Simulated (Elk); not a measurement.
## Energy of BiTe along an even scaling of the cell

System: BiTe (Fm-3m, 2 atoms in the cell).
Method: Kohn-Sham DFT of a periodic cell, PBEsol, APW+lo converged, no spin polarisation (Elk 11.2.3 (patched build)).

The 6 runs differ only in the geometry, by an even scaling of the cell at fixed fractional positions. The structure derives from an entry of the Crystallography Open Database.

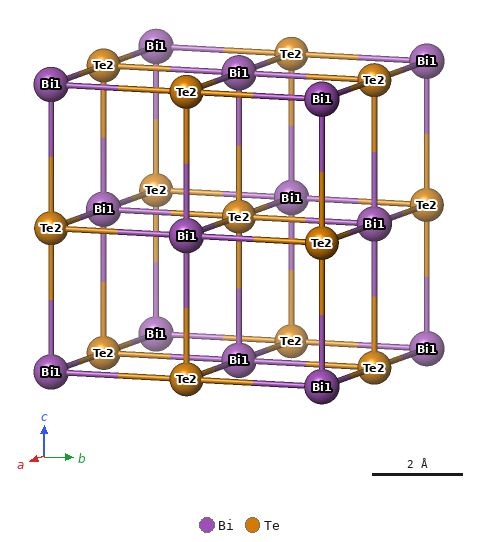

Figure 1. The structure of run 4 (ball-and-stick view of the cell 4 times as large as that of the calculation, set on its symmetry axes, seen slightly off an axis; atoms are numbered from 1 in the order of the input). An atom can appear more than once, as a periodic image.

### Input of run 4
```
tasks
  0

xctype
  22

rgkmax
  10.0

gmaxvr
  20.0

lmaxapw
  10

lmaxo
  8

nrmtscf
  1.5

nxlo
  2

lorbcnd
  .true.

nempty
  8

epspot
  1e-06

epsengy
  1e-05

maxscl
  120

stype
  3

swidth
  0.001837466

tforce
  .true.

sppath
  './'

avec
  0.00000000000 6.15375038514 6.15375038514
  6.15375038514 0.00000000000 6.15375038514
  6.15375038514 6.15375038514 0.00000000000

atoms
  2
  'Bi.in'
  1
  0.0000000000 0.0000000000 0.0000000000   0.000 0.000 0.000
  'Te.in'
  1
  0.5000000000 0.5000000000 0.5000000000   0.000 0.000 0.000

ngridk
  7 7 7
```

Command:
```bash
OMP_NUM_THREADS=2 elk
```

Lattice vectors (Å) and fractional positions of run 4:
```
   0.000000    3.256424    3.256424
   3.256424    0.000000    3.256424
   3.256424    3.256424    0.000000
Bi  0.000000  0.000000  0.000000
Te  0.500000  0.500000  0.500000
```

Run 5 has the same physical settings and fractional positions; its lattice vectors (Å) are:
```
   0.000000    3.277571    3.277571
   3.277571    0.000000    3.277571
   3.277571    3.277571    0.000000
```

### Results, with one run withheld

```csv
run,volume per atom (Å³),"free energy per atom, from the lowest run given (meV)"
1,31.824,5.07
2,32.501,0.12
3,33.178,0.00
4,34.532,12.56
5,35.209,?
6,35.886,39.12
```

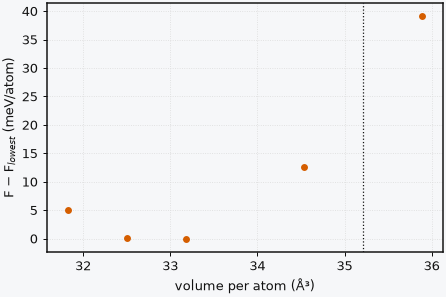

Figure 2. Free energy per atom of the runs given; the dotted line marks run 5.

What should run 5 give?

A cubic polynomial in V^(−2/3) (the Birch–Murnaghan form), fitted to the 5 runs given, misses them by at most 0.02 meV per atom. With x = V^(−2/3) − 0.09617 Å⁻², it reads F = 1.7493 − 3408.3 x + 1.276e+06 x² + 3.1195e+06 x³ (meV per atom). At run 5 it gives 24.27 meV per atom, and the run itself gives 24.21. The fit has its minimum at 32.847 Å³ per atom, where V d²F/dV² gives 53.1 GPa: the bulk modulus at this level, since symmetry fixes the shape and the positions.

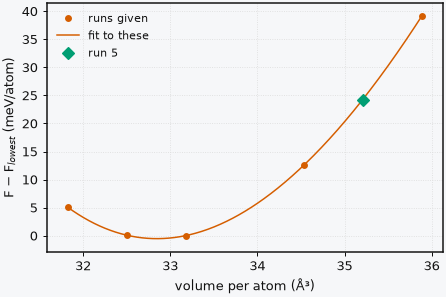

Figure 3. The fit and the withheld run.

### End of the output (run 5)
```
[...]
 interstitial                :    4.096382820
 muffin-tins (core leakage)
  species : 1 (Bi)
   atom 1                    :    81.04779934     (  0.6672100675E-03)
  species : 2 (Te)
   atom 1                    :    49.85581784     (  0.3986769887E-03)
 total in muffin-tins        :    130.9036172
 total calculated charge     :    134.9988938
 total charge                :    135.0000000
 error                       :   0.1106247600E-02

┌──────────────────────────────┐
│ Self-consistent loop stopped │
└──────────────────────────────┘

Warning : core states of species 1 leak from the muffin-tin :   0.6672100675E-03

Warning : core states of species 2 leak from the muffin-tin :   0.3986769887E-03

Wrote STATE.OUT

Warning : forces can be off the total's slope at a low rgkmax or by a GGA

Forces :
 species :    1 (Bi)
  atom :    1
   Hellmann-Feynman          :    -0.00000000    0.00000000    0.00000000
   IBS                       :     0.00000000   -0.00000000   -0.00000000
   total force               :    -0.00000000    0.00000000    0.00000000
   total magnitude           :     0.00000000
 species :    2 (Te)
  atom :    1
   Hellmann-Feynman          :    -0.00000000    0.00000000   -0.00000000
   IBS                       :     0.00000000   -0.00000000    0.00000000
   total force               :     0.00000000   -0.00000000   -0.00000000
   total magnitude           :     0.00000000
```

Warnings of the run: core states of species 1 leak from the muffin-tin; core states of species 2 leak from the muffin-tin; forces can be off the total's slope: 2 to 8 per cent in diamond at rgkmax 7 and under, 4e-4 Ha/bohr in iron by PBE: check them with a larger rgkmax. Spin–orbit coupling is left out, which matters for Bi.

Timing: 6 timed runs behind this (PBEsol equation of state; inputs of 2 atoms) took 30 to 36 s of wall time each (median 34 s), on 2 threads of Arm Neoverse V2. The hosts were shared with other jobs.
